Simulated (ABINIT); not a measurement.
# Tellurium (P3_121, 3 atoms a cell): G0W0 in ABINIT against the k mesh, part 2 of 2

Wanted: the cheapest k mesh that holds the gap of Tellurium (P3_121, 3 atoms a cell).

ABINIT 10.8.3; PBE and many-body steps on it, plane waves. Known limits of the many-body steps: not at the basis limit; model gap, bands may invert with spin-orbit coupling; exchange with frozen shells missing; screening runs away on this mesh; no spin-orbit coupling; coarse k mesh.

So far. Step 5 (Empty states on the mesh, 6×6×4 mesh, 110 bands): On this mesh the gap is 0.174 eV. Step 6 (Screening, 3×3×1 mesh, 100 bands, screening to 130.6 eV): Local fields lower ε∞ by 13 %. On a Γ-centred mesh this coarse the value itself is usually too large, while a short band sum pulls it down.

The database entry behind the starting cell differs from later determinations by our own check (inner coordinate of an old entry), so it need not match the best structure at ambient conditions.

### 8. Screening, 3×3×2 mesh, 100 bands, screening to 130.6 eV

This step: RPA screening on PBE, plane waves, norm-conserving pseudopotentials.

run.abi

```
acell 3*1.0 Angstrom
rprim 
  4.454000000025 -0.000000000006 0.000000000000
  -2.227000000008 3.857277148481 0.000000000000
  0.000000000000 0.000000000000 5.924000000000
ntypat 1
znucl 52
natom 3
typat 1 1 1
xred 
  0.269000000000 0.000000000000 0.333333333333
  0.000000000000 0.269000000000 0.666666666667
  0.731000000000 0.731000000000 -0.000000000000
pp_dirpath "pseudos"
pseudos "Te.upf"
ecut 34
ngkpt 3 3 2
nshiftk 1
shiftk 0 0 0
kptopt 1
chksymbreak 0
istwfk *1
occopt 1
irdwfk 1
optdriver 3
nband 100
ecuteps 4.8
inclvkb 2
awtr 1
symchi 1
indata_prefix "in"
outdata_prefix "out"
tmpdata_prefix "tmp"
```

Launch:

```bash
$ OMP_NUM_THREADS=1 mpirun -n 4 abinit run.abi > log
```

Numbers of over 12 decimals in the logs are rounded to 6 here.

Output:

```text
.Version 10.8.3 of ABINIT. v10.8.2 released Aug 2026.

 Symmetries : space group P3_1 2 1 (#152); Bravais hP (primitive hexag.)
[... echo of the input left out ...]
== DATASET  1 ==================================================================
-   mpi_nproc: 4, omp_nthreads: 1 (-1 if OMP is not activated)

--- !DatasetInfo
iteration_state: {dtset: 1, }
dimensions: {natom: 3, nkpt: 6, mband: 100, nsppol: 1, nspinor: 1, nspden: 1, mpw: 6557, }
cutoff_energies: {ecut:  34.0, pawecutdg:  -1.0, }
electrons: {nelect:   4.80000000E+01, charge:   0.00000000E+00, occopt:   1.00000000E+00, tsmear:   1.00000000E-02, }

 SCREENING: Calculation of the susceptibility and dielectric matrices

 Based on a program developped by R.W. Godby, V. Olevano, G. Onida, and L. Reining.
 Incorporated in ABINIT by V. Olevano, G.-M. Rignanese, and M. Torrent.
.Using double precision arithmetic ; gwpc =  8

[... cell and pseudopotentials left out ...]
--------------------------------------------------------------------------------

 ==== K-mesh for the wavefunctions ====
 Number of points in the irreducible wedge :     6
[... list of points left out ...]
 Together with  6 symmetry operations and time-reversal symmetry
 yields    18 points in the full Brillouin Zone.

 ==== Q-mesh for the screening function ====
 Number of points in the irreducible wedge :     6
[... list of points left out ...]
 Together with  6 symmetry operations and time-reversal symmetry
 yields    18 points in the full Brillouin Zone.

 setmesh: FFT mesh size selected  =    27x   27x   45
          total number of points  =        32805

 vcoul_init : cutoff-mode = AUXILIARY_FUNCTION
 q-points for optical limit:   1
     1)      0.000010    0.000020    0.000030

- screening: taking advantage of time-reversal symmetry
- Maximum band index for partially occupied states nbvw = 24
- Remaining bands to be divided among processors   nbcw = 76
- Number of bands treated by each node ~19

 Number of electrons calculated from density =   48.0000; Expected =   48.0000
 average of density, n =  0.069887
 r_s =    1.5060
 omega_plasma =   25.5009 [eV]

 calculating chi0 at frequencies [eV] :
  1    0.000000E+00    0.000000E+00
  2    0.000000E+00    2.550086E+01

--------------------------------------------------------------------------------
  q-point number  1        q = ( 0.000000, 0.000000, 0.000000) [r.l.u.]
--------------------------------------------------------------------------------
[... chi0 elements left out ...]
 For q-point:  0.000010 0.000020 0.000030
  dielectric constant =   1.64845E+03
  dielectric constant without local fields =   2.09898E+03

  Average fulfillment of the sum rule on Im[epsilon] for q-point    1 :     54.47  [%]
[... wings left out ...]
  q-point number  2        q = ( 0.333333, 0.000000, 0.000000) [r.l.u.]
--------------------------------------------------------------------------------
[... chi0 elements left out ...]
  Average fulfillment of the sum rule on Im[epsilon] for q-point    2 :     62.31  [%]

 [... 4 further q-points ...]
```

It took 31 s on 4 MPI ranks of Arm Neoverse V1, shared host; peak memory 0.91 GiB; 2.1 min of CPU time.

Numbers from this step:

* ε∞ with local fields, on this mesh, along the program's q direction: 1648
* the same without local fields: 2099
* plasma frequency: 25.50 eV
* plane waves in the screening matrix: 329

### 9. 3×3×2

The self-energy is evaluated for the states that the input lists, and the levels follow from it, in one-shot runs by the linearised quasiparticle equation.

This step: G0W0 on PBE, plane waves, norm-conserving pseudopotentials.

Changes to run.abi since step 8:

```diff
@@ -24,8 +24,17 @@
 irdwfk 1
-optdriver 3
+optdriver 4
 nband 100
+gwcalctyp 0
+ecutsigx 34
+symsigma 1
+nkptgw 2
+kptgw 
+  0.3333333333 0.3333333333 0.5000000000
+  0.0000000000 0.0000000000 0.0000000000
+bdgw 
+  23 27
+  22 26
 ecuteps 4.8
-inclvkb 2
-awtr 1
-symchi 1
+irdscr 1
+ppmodel 1
 indata_prefix "in"
```

Output:

```text
.Version 10.8.3 of ABINIT. v10.8.2 released Aug 2026.

 Symmetries : space group P3_1 2 1 (#152); Bravais hP (primitive hexag.)
[... echo of the input left out ...]
== DATASET  1 ==================================================================
-   mpi_nproc: 4, omp_nthreads: 1 (-1 if OMP is not activated)

--- !DatasetInfo
iteration_state: {dtset: 1, }
dimensions: {natom: 3, nkpt: 6, mband: 100, nsppol: 1, nspinor: 1, nspden: 1, mpw: 6557, }
cutoff_energies: {ecut:  34.0, pawecutdg:  -1.0, }
electrons: {nelect:   4.80000000E+01, charge:   0.00000000E+00, occopt:   1.00000000E+00, tsmear:   1.00000000E-02, }

 SIGMA: Calculation of the GW corrections

 Based on a program developped by R.W. Godby, V. Olevano, G. Onida, and L. Reining.
 Incorporated in ABINIT by V. Olevano, G.-M. Rignanese, and M. Torrent.
.Using double precision arithmetic ; gwpc =  8

[... cell and pseudopotentials left out ...]
--------------------------------------------------------------------------------

 ==== K-mesh for the wavefunctions ====
 Number of points in the irreducible wedge :     6
[... list of points left out ...]
 Together with  6 symmetry operations and time-reversal symmetry
 yields    18 points in the full Brillouin Zone.

 ==== Q-mesh for screening function ====
 Number of points in the irreducible wedge :     6
[... list of points left out ...]
 Together with  6 symmetry operations and time-reversal symmetry
 yields    18 points in the full Brillouin Zone.

 vcoul_init : cutoff-mode = AUXILIARY_FUNCTION
 q-points for optical limit:   1
     1)      0.000010    0.000020    0.000030
 setmesh: FFT mesh size selected  =    40x   40x   60
          total number of points  =        96000

 Number of electrons calculated from density =   48.0000; Expected =   48.0000
[...]
number of omega for Sigma on real axis              0
 max omega for Sigma on real axis  [eV]           0.00
 zcut for avoiding poles [eV]                     0.10

 EPSILON^-1 parameters (SCR file):
 dimension of the eps^-1 matrix on file            329
 dimension of the eps^-1 matrix used               329
 number of plane-waves for wavefunctions          6557
 number of bands                                   100
 number of q-points in IBZ                           6
 number of frequencies                               2
 number of real frequencies                          1
 number of imag frequencies                          1

 matrix elements of self-energy operator (all in [eV])

 Perturbative Calculation

--- !SelfEnergy_ee
iteration_state: {dtset: 1, }
kpoint     : [   0.333,    0.333,    0.500, ]
spin       : 1
KS_gap     :    0.174
QP_gap     :    0.478
Delta_QP_KS:    0.304
data: !SigmaeeData |
     Band     E0 <VxcDFT>   SigX SigC(E0)      Z dSigC/dE  Sig(E)    E-E0       E
       23   4.683 -12.381 -14.438   1.496   0.784  -0.275 -12.821  -0.440   4.243
       24   4.683 -12.381 -14.438   1.496   0.784  -0.275 -12.821  -0.440   4.243
       25   4.857 -11.885  -9.305  -2.752   0.787  -0.271 -12.020  -0.136   4.721
[...]
--- !SelfEnergy_ee
iteration_state: {dtset: 1, }
kpoint     : [   0.000,    0.000,    0.000, ]
spin       : 1
KS_gap     :    1.861
QP_gap     :    2.169
Delta_QP_KS:    0.308
data: !SigmaeeData |
     Band     E0 <VxcDFT>   SigX SigC(E0)      Z dSigC/dE  Sig(E)    E-E0       E
[...]
25   5.696 -12.128  -9.580  -2.805   0.782  -0.279 -12.329  -0.202   5.495
       26   5.696 -12.128  -9.580  -2.805   0.782  -0.279 -12.329  -0.202   5.495

== END DATASET(S) ==============================================================
================================================================================

 -outvars: echo values of variables after computation  --------
           etotal      0.0000000000E+00
            nband         100
             nkpt           6
          spgroup         152
 [... the other variables as echoed above ...]

 Calculation completed.
```

Run time: 12 s. Hardware: 4 MPI ranks; peak memory 0.85 GiB.

Numbers from this step:

| Quantity | Value |
| --- | --- |
| G0W0 gap on the points computed | 0.4780 eV |
| starting gap on the mesh | 0.1739 eV |
| k of the valence top | 0.3333, 0.3333, 0.5 |
| k of the conduction bottom | 0.3333, 0.3333, 0.5 |
| Z at the valence top | 0.784 |
| Z at the conduction bottom | 0.787 |
| least direct G0W0 gap on the computed points | 0.4780 eV |

The gap on the mesh goes from 0.17 eV to 0.48 eV, a correction of +0.30 eV.

### 10. Screening, 3×3×4 mesh, 100 bands, screening to 130.6 eV

This step: RPA screening on PBE, plane waves, norm-conserving pseudopotentials.

Changes to run.abi since step 9:

```diff
@@ -16,3 +16,3 @@
 ecut 34
-ngkpt 3 3 2
+ngkpt 3 3 4
 nshiftk 1
@@ -24,17 +24,8 @@
 irdwfk 1
-optdriver 4
+optdriver 3
 nband 100
-gwcalctyp 0
-ecutsigx 34
-symsigma 1
-nkptgw 2
-kptgw 
-  0.3333333333 0.3333333333 0.5000000000
-  0.0000000000 0.0000000000 0.0000000000
-bdgw 
-  23 27
-  22 26
 ecuteps 4.8
-irdscr 1
-ppmodel 1
+inclvkb 2
+awtr 1
+symchi 1
 indata_prefix "in"
```

Output:

```text
.Version 10.8.3 of ABINIT. v10.8.2 released Aug 2026.

 Symmetries : space group P3_1 2 1 (#152); Bravais hP (primitive hexag.)
[... echo of the input left out ...]
== DATASET  1 ==================================================================
-   mpi_nproc: 4, omp_nthreads: 1 (-1 if OMP is not activated)

--- !DatasetInfo
iteration_state: {dtset: 1, }
dimensions: {natom: 3, nkpt: 10, mband: 100, nsppol: 1, nspinor: 1, nspden: 1, mpw: 6557, }
cutoff_energies: {ecut:  34.0, pawecutdg:  -1.0, }
[...]
--------------------------------------------------------------------------------
[... chi0 elements left out ...]
 For q-point:  0.000010 0.000020 0.000030
  dielectric constant =   9.24362E+02
  dielectric constant without local fields =   1.05810E+03

  Average fulfillment of the sum rule on Im[epsilon] for q-point    1 :     54.51  [%]
[... wings left out ...]
  q-point number  2        q = ( 0.333333, 0.000000, 0.000000) [r.l.u.]
--------------------------------------------------------------------------------
[... chi0 elements left out ...]
  Average fulfillment of the sum rule on Im[epsilon] for q-point    2 :     62.34  [%]

 [... 8 further q-points ...]
```

The job ended after 84 s (4 MPI ranks; peak memory 1.4 GiB).

Numbers from this step:

| Item | Value |
| --- | --- |
| ε∞ with local fields, on this mesh, along the program's q direction | 924.4 |
| the same without local fields | 1058 |
| plasma frequency | 25.50 eV |
| plane waves in the screening matrix | 329 |

### 11. 3×3×4

This step: G0W0 on PBE, plane waves, norm-conserving pseudopotentials.

Changes to run.abi since step 10:

```diff
@@ -24,8 +24,17 @@
 irdwfk 1
-optdriver 3
+optdriver 4
 nband 100
+gwcalctyp 0
+ecutsigx 34
+symsigma 1
+nkptgw 2
+kptgw 
+  0.3333333333 0.3333333333 0.5000000000
+  0.0000000000 0.0000000000 0.0000000000
+bdgw 
+  23 27
+  22 26
 ecuteps 4.8
-inclvkb 2
-awtr 1
-symchi 1
+irdscr 1
+ppmodel 1
 indata_prefix "in"
```

Output:

```text
.Version 10.8.3 of ABINIT. v10.8.2 released Aug 2026.

 Symmetries : space group P3_1 2 1 (#152); Bravais hP (primitive hexag.)
[... echo of the input left out ...]
== DATASET  1 ==================================================================
-   mpi_nproc: 4, omp_nthreads: 1 (-1 if OMP is not activated)

--- !DatasetInfo
iteration_state: {dtset: 1, }
dimensions: {natom: 3, nkpt: 10, mband: 100, nsppol: 1, nspinor: 1, nspden: 1, mpw: 6557, }
cutoff_energies: {ecut:  34.0, pawecutdg:  -1.0, }
[...]
Band     E0 <VxcDFT>   SigX SigC(E0)      Z dSigC/dE  Sig(E)    E-E0       E
[...]
25   5.696 -12.132  -9.705  -2.644   0.778  -0.285 -12.301  -0.169   5.527
       26   5.696 -12.132  -9.705  -2.644   0.778  -0.285 -12.301  -0.169   5.527

== END DATASET(S) ==============================================================
================================================================================

 -outvars: echo values of variables after computation  --------
           etotal      0.0000000000E+00
            nband         100
             nkpt          10
          spgroup         152
 [... the other variables as echoed above ...]

 Calculation completed.
```

Run time: 18 s. Hardware: 4 MPI ranks; peak memory 1.2 GiB.

This step gave:

```
G0W0 gap on the points computed              : 0.4600 eV
starting gap on the mesh                     : 0.1739 eV
k of the valence top                         : 0.3333, 0.3333, 0.5
k of the conduction bottom                   : 0.3333, 0.3333, 0.5
least direct G0W0 gap on the computed points : 0.4600 eV
```

Against the run before, the gap moves by −0.018 eV.

### 12. Screening, 6×6×4 mesh, 100 bands, screening to 130.6 eV

This step: RPA screening on PBE, plane waves, norm-conserving pseudopotentials.

Changes to run.abi since step 11:

```diff
@@ -16,3 +16,3 @@
 ecut 34
-ngkpt 3 3 4
+ngkpt 6 6 4
 nshiftk 1
@@ -24,17 +24,8 @@
 irdwfk 1
-optdriver 4
+optdriver 3
 nband 100
-gwcalctyp 0
-ecutsigx 34
-symsigma 1
-nkptgw 2
-kptgw 
-  0.3333333333 0.3333333333 0.5000000000
-  0.0000000000 0.0000000000 0.0000000000
-bdgw 
-  23 27
-  22 26
 ecuteps 4.8
-irdscr 1
-ppmodel 1
+inclvkb 2
+awtr 1
+symchi 1
 indata_prefix "in"
```

Output:

```text
.Version 10.8.3 of ABINIT. v10.8.2 released Aug 2026.

 Symmetries : space group P3_1 2 1 (#152); Bravais hP (primitive hexag.)
[... echo of the input left out ...]
== DATASET  1 ==================================================================
-   mpi_nproc: 4, omp_nthreads: 1 (-1 if OMP is not activated)

--- !DatasetInfo
iteration_state: {dtset: 1, }
dimensions: {natom: 3, nkpt: 24, mband: 100, nsppol: 1, nspinor: 1, nspden: 1, mpw: 6557, }
cutoff_energies: {ecut:  34.0, pawecutdg:  -1.0, }
[...]
--------------------------------------------------------------------------------
[... chi0 elements left out ...]
 For q-point:  0.000010 0.000020 0.000030
  dielectric constant = 282.2391
  dielectric constant without local fields = 298.9191

  Average fulfillment of the sum rule on Im[epsilon] for q-point    1 :     54.55  [%]
[... wings left out ...]
  q-point number  2        q = ( 0.166667, 0.000000, 0.000000) [r.l.u.]
--------------------------------------------------------------------------------
[... chi0 elements left out ...]
  Average fulfillment of the sum rule on Im[epsilon] for q-point    2 :     70.09  [%]

 [... 22 further q-points ...]
```

Elapsed: 12 min, on 4 MPI ranks; peak memory 2.9 GiB.

Numbers from this step:

```
ε∞ with local fields, on this mesh, along the program's q direction : 282.2
the same without local fields                                       : 298.9
plasma frequency                                                    : 25.50 eV
plane waves in the screening matrix                                 : 329
```

### 13. 6×6×4

This step: G0W0 on PBE, plane waves, norm-conserving pseudopotentials.

Changes to run.abi since step 12:

```diff
@@ -24,8 +24,17 @@
 irdwfk 1
-optdriver 3
+optdriver 4
 nband 100
+gwcalctyp 0
+ecutsigx 34
+symsigma 1
+nkptgw 2
+kptgw 
+  0.3333333333 0.3333333333 0.5000000000
+  0.0000000000 0.0000000000 0.0000000000
+bdgw 
+  23 27
+  22 26
 ecuteps 4.8
-inclvkb 2
-awtr 1
-symchi 1
+irdscr 1
+ppmodel 1
 indata_prefix "in"
```

Output:

```text
.Version 10.8.3 of ABINIT. v10.8.2 released Aug 2026.

 Symmetries : space group P3_1 2 1 (#152); Bravais hP (primitive hexag.)
[... echo of the input left out ...]
== DATASET  1 ==================================================================
-   mpi_nproc: 4, omp_nthreads: 1 (-1 if OMP is not activated)

--- !DatasetInfo
iteration_state: {dtset: 1, }
dimensions: {natom: 3, nkpt: 24, mband: 100, nsppol: 1, nspinor: 1, nspden: 1, mpw: 6557, }
cutoff_energies: {ecut:  34.0, pawecutdg:  -1.0, }
[...]
Band     E0 <VxcDFT>   SigX SigC(E0)      Z dSigC/dE  Sig(E)    E-E0       E
[...]
25   5.696 -12.134  -9.874  -2.614   0.773  -0.294 -12.408  -0.274   5.423
       26   5.696 -12.134  -9.874  -2.614   0.773  -0.294 -12.408  -0.274   5.423

== END DATASET(S) ==============================================================
================================================================================

 -outvars: echo values of variables after computation  --------
           etotal      0.0000000000E+00
            nband         100
             nkpt          24
          spgroup         152
 [... the other variables as echoed above ...]

 Calculation completed.
```

Wall time 43 s (4 MPI ranks); peak memory 2.5 GiB; 2.9 min of CPU time.

Numbers from this step:

```yaml
g0w0_gap_on_the_points_computed: 0.4730 eV
starting_gap_on_the_mesh: 0.1739 eV
k_of_the_valence_top: 0.3333, 0.3333, 0.5
k_of_the_conduction_bottom: 0.3333, 0.3333, 0.5
least_direct_g0w0_gap_on_the_computed_points: 0.4730 eV
```

Against the run before, the gap moves by +0.013 eV.

### 14. The runs together

Times are wall times on 4 MPI ranks of Arm Neoverse V1, shared host, good to a factor of about two. A run's time includes the screening step that it read.

```csv
run,mesh,bands,screening cutoff (eV),DFT gap (eV),gap on the mesh (eV),direct (eV),ε∞ used,time
3×3×1,3×3×1,100,130.6,1.636,2.015,2.015,42.03,18 s
3×3×2,3×3×2,100,130.6,0.174,0.478,0.478,1648.45,43 s
3×3×4,3×3×4,100,130.6,0.174,0.460,0.460,924.36,1.7 min
6×6×4,6×6×4,100,130.6,0.174,0.473,0.473,282.24,13 min
```

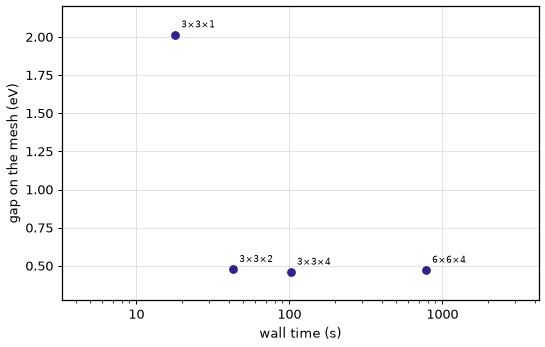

Result against wall time.

### 15. Outcome

| Item | Value |
| --- | --- |
| 3×3×1 | 2.015 eV |
| 3×3×2 | 0.478 eV |
| 3×3×4 | 0.460 eV |
| 6×6×4 | 0.473 eV |
| known limits | not at the basis limit; model gap, bands may invert with spin-orbit coupling; exchange with frozen shells missing; screening runs away on this mesh; no spin-orbit coupling; coarse k mesh |

**Reading.** The setting moved: k mesh. From 3×3×1 to 6×6×4 the gap moves by −1.54 eV, for 44 times the time. The last step still moves it by +0.013 eV. Bands and screening cutoff are coupled, so a series along one setting does not show full convergence. Bands and cutoff are finite, so the gap is not at the basis limit. The miss can reach some tenths of an eV and take either sign; the mesh is an error of its own. In the G0W0 runs levels were corrected at 2 k points alone, so a gap called «on the mesh» is the least over those, and an edge elsewhere would be missed. The 3×3×1 mesh is coarse for this cell, which bears on the long-range parts of exchange and screening. With atoms this heavy and so narrow a gap, spin-orbit coupling can invert the bands. These scalar-relativistic gaps are then model values, not to be set against experiment, and a spin-orbit change taken from DFT can't simply be added. The norm-conserving file of at least one element keeps a d shell over frozen s and p shells of the same row. Exchange with those shells is missing from the self-energy, an error of 0.3 to 0.9 eV in cases checked, whose sign depends on which edge lies on those atoms. For the PBE start: On this mesh the RPA ε∞ passes 90, more than nearly any semiconductor shows; a coarse mesh does this where one point with a narrow direct gap carries much weight. The screening is then too strong, and the G0W0 gap should not be taken as the material's.

[Paths, hosts, dates, memory and timing lines, banners, echoed tables and standing remarks are left out of the program output.]

[Logs are printed without paths, hosts, clocks, repeated set-up lines and the standing remarks that a program may print on its own settings, such as how far it seeks lower states.]

[Runs of the session that timed out or met a known fault of the program may be left out.]

[Hosts, paths, dates, database ids (printed as entryN), source tags and the programs' standing remarks are cut or masked in the printed files.]

[G0W0 gaps are taken among the corrected bands and points alone; a level outside them can change the order at an edge.]

[Where the unnamed code stands beside ABINIT at settings called matched, ABINIT's density can come from a denser mesh and the files from another edition; pairs whose starting gaps differed by over 0.03 eV were left out, so agreement reads better than it is.]
